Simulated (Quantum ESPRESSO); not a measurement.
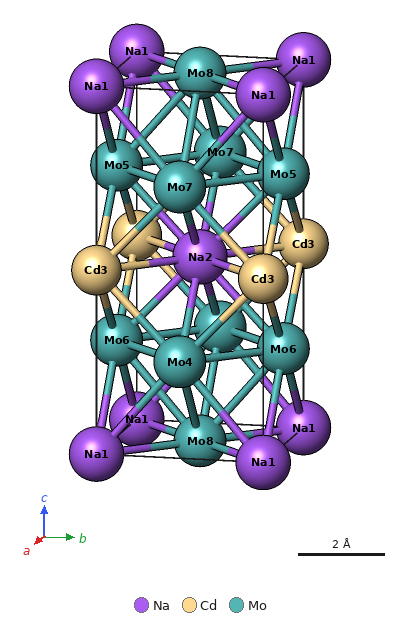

*The structure (ball-and-stick view of the cell of the calculation, seen slightly off an axis; atoms are numbered from 1 in the order of the input). An atom can appear more than once, as a periodic image.*

# Run report: Na2CdMo5, band-structure run (part 1 of 2)

The run: band-structure run of Na2CdMo5 (P4/mmm, 8 atoms in the cell). Method and program: Kohn-Sham DFT of a periodic cell, PBE, GBRV 1.5 PBE, no spin polarisation (Quantum ESPRESSO 7.5).

The structure was made by swapping elements on the sites of another compound; it need not be a known phase.

Log:
```
This program is part of the open-source Quantum ESPRESSO suite
     for quantum simulation of materials; please cite
         "P. Giannozzi et al., J. Phys.:Condens. Matter 21 395502 (2009);
         "P. Giannozzi et al., J. Phys.:Condens. Matter 29 465901 (2017);
         "P. Giannozzi et al., J. Chem. Phys. 152 154105 (2020);
          URL
     in publications or presentations arising from this work. More details at

     Message from routine setup:
     using ibrav=0 with symmetry is DISCOURAGED, use correct ibrav instead

     G-vector sticks info
     --------------------
     sticks:   dense  smooth     PW     G-vecs:    dense   smooth      PW
     Sum        1649     829    241               111525    39395    6175

     Using Slab Decomposition

     bravais-lattice index     =            0
     lattice parameter (alat)  =       7.6137  a.u.
     unit-cell volume          =     967.6630 (a.u.)^3
     number of atoms/cell      =            8
     number of atomic types    =            3
     number of electrons       =       100.00
     number of Kohn-Sham states=           64
     kinetic-energy cutoff     =      45.0000  Ry
     charge density cutoff     =     360.0000  Ry
     scf convergence threshold =      1.6E-09
     mixing beta               =       0.5000
     number of iterations used =            8  plain     mixing
     Exchange-correlation= SLA  PW   PBE  PBE
                           (   1   4   3   4   0   0   0)

     celldm(1)=   7.613656  celldm(2)=   0.000000  celldm(3)=   0.000000
     celldm(4)=   0.000000  celldm(5)=   0.000000  celldm(6)=   0.000000

     crystal axes: (cart. coord. in units of alat)
               a(1) = (   1.000000   0.000000   0.000000 )
               a(2) = (   0.000000   1.000000   0.000000 )
               a(3) = (   0.000000   0.000000   2.192525 )

     reciprocal axes: (cart. coord. in units 2 pi/alat)
               b(1) = (  1.000000  0.000000  0.000000 )
               b(2) = (  0.000000  1.000000  0.000000 )
               b(3) = (  0.000000  0.000000  0.456095 )

     PseudoPot. # 1 for Na read from file:
     na_pbe_v1.5.uspp.F.UPF
     Pseudo is Ultrasoft, Zval =  9.0
     Generated by new atomic code, or converted to UPF format
     Using radial grid of  819 points,  5 beta functions with:
                l(1) =   0
                l(2) =   0
                l(3) =   1
                l(4) =   1
                l(5) =   2
     Q(r) pseudized with  8 coefficients,  rinner =    1.250   1.250   1.250
                                                       1.250   1.250

     PseudoPot. # 2 for Cd read from file:
     cd_pbe_v1.uspp.F.UPF
     Pseudo is Ultrasoft + core correction, Zval = 12.0
     Generated by new atomic code, or converted to UPF format
     Using radial grid of  889 points,  6 beta functions with:
                l(1) =   0
                l(2) =   0
                l(3) =   1
                l(4) =   1
                l(5) =   2
                l(6) =   2
     Q(r) pseudized with  6 coefficients,  rinner =    1.000   1.000   1.000
                                                       1.000   1.000

     PseudoPot. # 3 for Mo read from file:
     mo_pbe_v1.uspp.F.UPF
     Pseudo is Ultrasoft + core correction, Zval = 14.0
     Generated by new atomic code, or converted to UPF format
     Using radial grid of  889 points,  6 beta functions with:
                l(1) =   0
                l(2) =   0
                l(3) =   1
                l(4) =   1
                l(5) =   2
                l(6) =   2
     Q(r) pseudized with  6 coefficients,  rinner =    1.000   1.000   1.000
                                                       1.000   1.000

     atomic species   valence    mass     pseudopotential
     Na                9.00    22.98980     Na( 1.00)
     Cd               12.00   112.41400     Cd( 1.00)
     Mo               14.00    95.95000     Mo( 1.00)

     16 Sym. Ops., with inversion, found

   Cartesian axes

     site n.     atom                  positions (alat units)
         1        Na     tau(   1) = (   0.0000000   0.0000000   0.0000000  )
         2        Na     tau(   2) = (   0.5000000   0.5000000   1.0962623  )
         3        Cd     tau(   3) = (   0.0000000   0.0000000   1.0962623  )
         4        Mo     tau(   4) = (   0.0000000   0.5000000   0.5751190  )
         5        Mo     tau(   5) = (   0.5000000   0.0000000   1.6174056  )
         6        Mo     tau(   6) = (   0.5000000   0.0000000   0.5751190  )
         7        Mo     tau(   7) = (   0.0000000   0.5000000   1.6174056  )
         8        Mo     tau(   8) = (   0.5000000   0.5000000   0.0000000  )

     number of k points=    20  Gaussian smearing, width (Ry)=  0.0147
                       cart. coord. in units 2pi/alat
        k(    1) = (   0.0000000   0.0000000   0.0000000), wk =   0.0136054
        k(    2) = (   0.0000000   0.0000000   0.1520317), wk =   0.0272109
        k(    3) = (   0.0000000   0.1428571   0.0000000), wk =   0.0544218
        k(    4) = (   0.0000000   0.1428571   0.1520317), wk =   0.1088435
        k(    5) = (   0.0000000   0.2857143   0.0000000), wk =   0.0544218
        k(    6) = (   0.0000000   0.2857143   0.1520317), wk =   0.1088435
        k(    7) = (   0.0000000   0.4285714   0.0000000), wk =   0.0544218
        k(    8) = (   0.0000000   0.4285714   0.1520317), wk =   0.1088435
        k(    9) = (   0.1428571   0.1428571   0.0000000), wk =   0.0544218
        k(   10) = (   0.1428571   0.1428571   0.1520317), wk =   0.1088435
        k(   11) = (   0.1428571   0.2857143   0.0000000), wk =   0.1088435
        k(   12) = (   0.1428571   0.2857143   0.1520317), wk =   0.2176871
        k(   13) = (   0.1428571   0.4285714   0.0000000), wk =   0.1088435
        k(   14) = (   0.1428571   0.4285714   0.1520317), wk =   0.2176871
        k(   15) = (   0.2857143   0.2857143   0.0000000), wk =   0.0544218
        k(   16) = (   0.2857143   0.2857143   0.1520317), wk =   0.1088435
        k(   17) = (   0.2857143   0.4285714   0.0000000), wk =   0.1088435
        k(   18) = (   0.2857143   0.4285714   0.1520317), wk =   0.2176871
        k(   19) = (   0.4285714   0.4285714   0.0000000), wk =   0.0544218
        k(   20) = (   0.4285714   0.4285714   0.1520317), wk =   0.1088435

     Dense  grid:   111525 G-vectors     FFT dimensions: (  45,  45, 108)

     Smooth grid:    39395 G-vectors     FFT dimensions: (  36,  36,  72)

     Initial potential from superposition of free atoms

     starting charge      99.4821, renormalised to     100.0000

     negative rho (up, down):  2.221E-02 0.000E+00
     Starting wfcs are   84 randomized atomic wfcs

     Self-consistent Calculation

     iteration #  1     ecut=    45.00 Ry     beta= 0.50
     Davidson diagonalization with overlap
     ethr =  1.00E-02,  avg # of iterations =  2.0

     negative rho (up, down):  2.268E-02 0.000E+00

     total energy              =    -999.13580454 Ry
     estimated scf accuracy    <       3.68575141 Ry

     iteration #  2     ecut=    45.00 Ry     beta= 0.50
     Davidson diagonalization with overlap
     ethr =  3.69E-03,  avg # of iterations =  4.0

     negative rho (up, down):  2.245E-02 0.000E+00

     total energy              =    -997.88071498 Ry
     estimated scf accuracy    <      66.15704264 Ry

     iteration #  3     ecut=    45.00 Ry     beta= 0.50
     Davidson diagonalization with overlap
     ethr =  3.69E-03,  avg # of iterations =  3.3

     negative rho (up, down):  2.263E-02 0.000E+00

     total energy              =   -1001.38016863 Ry
     estimated scf accuracy    <       2.34487016 Ry

     iteration #  4     ecut=    45.00 Ry     beta= 0.50
     Davidson diagonalization with overlap
     ethr =  2.34E-03,  avg # of iterations =  1.3

     negative rho (up, down):  2.289E-02 0.000E+00

     total energy              =   -1001.46261811 Ry
     estimated scf accuracy    <       0.05618004 Ry

     iteration #  5     ecut=    45.00 Ry     beta= 0.50
     Davidson diagonalization with overlap
     ethr =  5.62E-05,  avg # of iterations =  6.0

     negative rho (up, down):  2.300E-02 0.000E+00

     total energy              =   -1001.45967196 Ry
     estimated scf accuracy    <       0.33791385 Ry

     iteration #  6     ecut=    45.00 Ry     beta= 0.50
     Davidson diagonalization with overlap
     ethr =  5.62E-05,  avg # of iterations =  2.0

     negative rho (up, down):  2.309E-02 0.000E+00

     total energy              =   -1001.48119795 Ry
     estimated scf accuracy    <       0.02430005 Ry

     iteration #  7     ecut=    45.00 Ry     beta= 0.50
     Davidson diagonalization with overlap
     ethr =  2.43E-05,  avg # of iterations =  1.1

     negative rho (up, down):  2.313E-02 0.000E+00

     total energy              =   -1001.48028041 Ry
     estimated scf accuracy    <       0.01639469 Ry

     iteration #  8     ecut=    45.00 Ry     beta= 0.50
     Davidson diagonalization with overlap
     ethr =  1.64E-05,  avg # of iterations =  1.0

     negative rho (up, down):  2.315E-02 0.000E+00

     total energy              =   -1001.48086499 Ry
     estimated scf accuracy    <       0.00018036 Ry

     iteration #  9     ecut=    45.00 Ry     beta= 0.50
     Davidson diagonalization with overlap
     ethr =  1.80E-07,  avg # of iterations =  5.6

     negative rho (up, down):  2.320E-02 0.000E+00

     total energy              =   -1001.48093665 Ry
     estimated scf accuracy    <       0.00021752 Ry

     iteration # 10     ecut=    45.00 Ry     beta= 0.50
     Davidson diagonalization with overlap
     ethr =  1.80E-07,  avg # of iterations =  1.1

     negative rho (up, down):  2.321E-02 0.000E+00

     total energy              =   -1001.48092479 Ry
     estimated scf accuracy    <       0.00021454 Ry

     iteration # 11     ecut=    45.00 Ry     beta= 0.50
     Davidson diagonalization with overlap
     ethr =  1.80E-07,  avg # of iterations =  1.0

     negative rho (up, down):  2.321E-02 0.000E+00

     total energy              =   -1001.48093418 Ry
     estimated scf accuracy    <       0.00000099 Ry

     iteration # 12     ecut=    45.00 Ry     beta= 0.50
     Davidson diagonalization with overlap
     ethr =  9.93E-10,  avg # of iterations =  4.2

     negative rho (up, down):  2.322E-02 0.000E+00

     total energy              =   -1001.48093447 Ry
     estimated scf accuracy    <       0.00000008 Ry

     iteration # 13     ecut=    45.00 Ry     beta= 0.50
     Davidson diagonalization with overlap
     ethr =  7.88E-11,  avg # of iterations =  2.8

     negative rho (up, down):  2.322E-02 0.000E+00

     total energy              =   -1001.48093449 Ry
     estimated scf accuracy    <          3.5E-09 Ry

     iteration # 14     ecut=    45.00 Ry     beta= 0.50
     Davidson diagonalization with overlap
     ethr =  3.46E-12,  avg # of iterations =  5.2

     negative rho (up, down):  2.322E-02 0.000E+00

     End of self-consistent calculation

          k = 0.0000 0.0000 0.0000 (  4943 PWs)   bands (ev):

   -46.9595 -46.7875 -46.7837 -46.6533 -46.6531 -37.0086 -36.5674 -21.1125
   -21.1125 -21.0611 -21.0611 -21.0448 -20.9639 -20.9639 -20.8492 -20.7164
   -20.7066 -20.7009 -20.5028 -20.5028 -20.4993 -20.4993  -8.9988  -8.9988
    -8.9921  -8.5548  -8.5548  -8.5189   5.3416   5.4217   5.4334   5.4334
     5.5705   7.4181   9.5047   9.9447  10.6619  10.6823  11.3680  11.4155
    11.5358  12.0476  12.0526  12.0526  12.2689  12.2689  13.5171  14.2083
    14.6788  14.9324  14.9324  15.1800  15.3415  15.3415  15.5224  15.9710
    15.9710  16.0642  16.8168  16.8279  17.5665  17.5665  18.3537  18.3557

          k = 0.0000 0.0000 0.1520 (  4936 PWs)   bands (ev):

   -46.9595 -46.7877 -46.7835 -46.6533 -46.6532 -37.0086 -36.5674 -21.1124
   -21.1124 -21.0613 -21.0613 -21.0462 -20.9639 -20.9639 -20.8454 -20.7189
   -20.7059 -20.7016 -20.5028 -20.5028 -20.4992 -20.4992  -8.9988  -8.9988
    -8.9921  -8.5548  -8.5548  -8.5189   5.3422   5.4224   5.4336   5.4336
     5.5705   7.5551   8.9242  10.2819  10.5735  10.8817  11.3355  11.4495
    11.5371  11.7627  11.7627  12.0714  12.8019  12.8019  13.9956  14.2067
    14.3452  14.3452  14.6918  14.7354  15.3052  15.5229  15.5229  15.8651
    15.8651  16.0222  16.8244  16.8336  18.3540  18.3553  18.4107  18.4107

          k = 0.0000 0.1429 0.0000 (  4940 PWs)   bands (ev):

   -46.9589 -46.7808 -46.7775 -46.6599 -46.6597 -37.0086 -36.5675 -21.0964
   -21.0947 -21.0651 -21.0345 -21.0097 -20.9695 -20.9552 -20.8346 -20.7225
   -20.7090 -20.7062 -20.5315 -20.5314 -20.5296 -20.5275  -9.0018  -8.9991
    -8.9918  -8.5585  -8.5561  -8.5188   5.3656   5.4280   5.4350   5.4483
     5.5657   7.6340   9.7673  10.0854  10.8198  10.8844  11.5365  11.5895
    11.6721  12.0512  12.0666  12.1313  12.1763  12.3645  13.5103  14.1267
    14.4658  14.6192  14.8534  14.9165  15.1836  15.2154  15.4157  15.7363
    15.8439  16.5528  16.5948  16.7340  16.9527  17.2367  17.5580  19.0121

          k = 0.0000 0.1429 0.1520 (  4920 PWs)   bands (ev):

   -46.9589 -46.7810 -46.7773 -46.6599 -46.6598 -37.0085 -36.5675 -21.0964
   -21.0946 -21.0661 -21.0346 -21.0101 -20.9690 -20.9551 -20.8310 -20.7253
   -20.7102 -20.7047 -20.5315 -20.5313 -20.5297 -20.5273  -9.0018  -8.9991
    -8.9918  -8.5585  -8.5561  -8.5188   5.3661   5.4277   5.4352   5.4489
     5.5657   7.7595   9.1717  10.4632  10.7589  11.0477  11.5132  11.5833
    11.6687  11.7618  11.9082  12.1423  12.6815  12.8585  13.7657  13.9692
    14.1244  14.2577  14.4724  14.6676  14.9968  15.4484  15.7382  15.8561
    15.9981  16.5375  16.5730  16.6241  17.0683  17.4987  17.6744  19.0167

          k = 0.0000 0.2857 0.0000 (  4930 PWs)   bands (ev):

   -46.9576 -46.7621 -46.7600 -46.6784 -46.6783 -37.0084 -36.5675 -21.0724
   -21.0584 -21.0506 -20.9593 -20.9486 -20.9386 -20.9174 -20.8056 -20.7460
   -20.7165 -20.7142 -20.6190 -20.6111 -20.6053 -20.5992  -9.0087  -8.9998
    -8.9911  -8.5667  -8.5590  -8.5185   5.4028   5.4179   5.4388   5.5233
     5.5550   8.2350  10.3912  10.4811  11.2475  11.4264  11.7067  11.9612
    12.0277  12.0409  12.0654  12.3965  12.4107  12.6144  13.4709  13.8947
    13.9610  14.1081  14.6133  14.6327  14.7641  14.7870  15.2699  15.3068
    15.6133  15.7994  15.8241  16.0494  16.2481  16.5328  17.5546  18.8583

          k = 0.0000 0.2857 0.1520 (  4935 PWs)   bands (ev):

   -46.9576 -46.7623 -46.7598 -46.6784 -46.6783 -37.0084 -36.5675 -21.0723
   -21.0583 -21.0516 -20.9595 -20.9479 -20.9387 -20.9173 -20.8025 -20.7499
   -20.7172 -20.7125 -20.6189 -20.6113 -20.6051 -20.5994  -9.0087  -8.9998
    -8.9911  -8.5667  -8.5590  -8.5185   5.4031   5.4171   5.4389   5.5239
     5.5550   8.3258   9.8362  10.8882  11.1752  11.4578  11.8158  11.9261
    11.9793  12.0257  12.2980  12.3626  12.4735  13.0005  13.1845  13.6186
    13.7801  13.9143  14.0277  14.7582  15.0553  15.2004  15.2583  15.5419
    15.6831  15.8012  15.8962  16.1304  16.5006  16.6143  17.1223  18.1559

          k = 0.0000 0.4286 0.0000 (  4912 PWs)   bands (ev):

   -46.9566 -46.7351 -46.7341 -46.7052 -46.7049 -37.0083 -36.5676 -21.0711
   -21.0373 -21.0306 -20.8611 -20.8493 -20.8460 -20.8335 -20.7810 -20.7713
   -20.7491 -20.7388 -20.7271 -20.7246 -20.7132 -20.6641  -9.0142  -9.0004
    -8.9906  -8.5732  -8.5614  -8.5183   5.4116   5.4244   5.4419   5.5465
     5.5905   8.9992  10.4307  11.3090  11.4000  11.7336  11.9390  12.0138
    12.1124  12.3558  12.7257  12.9305  12.9679  13.1152  13.3738  13.4912
    13.8089  13.8130  13.9656  14.2030  14.4060  14.4557  14.6730  14.7427
    14.9496  14.9751  15.1065  15.4128  16.2008  16.4380  16.8859  17.6999

          k = 0.0000 0.4286 0.1520 (  4918 PWs)   bands (ev):

   -46.9566 -46.7352 -46.7340 -46.7053 -46.7048 -37.0083 -36.5676 -21.0706
   -21.0373 -21.0311 -20.8606 -20.8495 -20.8463 -20.8334 -20.7786 -20.7755
   -20.7506 -20.7385 -20.7248 -20.7233 -20.7130 -20.6651  -9.0142  -9.0004
    -8.9906  -8.5732  -8.5614  -8.5183   5.4108   5.4245   5.4419   5.5464
     5.5910   9.0305  10.5234  10.9901  11.3827  11.8454  11.9376  12.1952
    12.2388  12.3093  12.7188  12.8809  13.0625  13.0883  13.2127  13.4352
    13.5316  13.6197  13.8819  14.2233  14.3646  14.6606  14.7322  14.8567
    15.0258  15.1271  15.1516  15.6569  16.0130  16.1629  17.4938  18.1171

          k = 0.1429 0.1429 0.0000 (  4937 PWs)   bands (ev):

   -46.9583 -46.7747 -46.7719 -46.6659 -46.6657 -37.0085 -36.5675 -21.1194
   -21.1008 -21.0611 -21.0071 -20.9886 -20.9488 -20.9140 -20.8214 -20.7300
   -20.7141 -20.7107 -20.6235 -20.6132 -20.4921 -20.4894  -9.0029  -9.0010
    -8.9915  -8.5617  -8.5566  -8.5186   5.3962   5.4258   5.4326   5.4662
     5.5578   7.8377   9.9876  10.2114  10.9633  11.0807  11.5882  11.7821
    11.9118  11.9431  12.0325  12.1293  12.2152  12.5926  13.4740  13.9756
    14.1067  14.4129  14.7238  14.8581  15.1773  15.2209  15.6010  15.6188
    15.7356  15.7666  16.3416  16.3742  17.1054  17.1340  17.6747  18.9938

          k = 0.1429 0.1429 0.1520 (  4922 PWs)   bands (ev):
```

The PBE band structure behind this (8 atoms in its input) needed 9.7 min on one thread of Intel Xeon Platinum 8259CL (Skylake/Cascade Lake). The host was shared with other jobs.
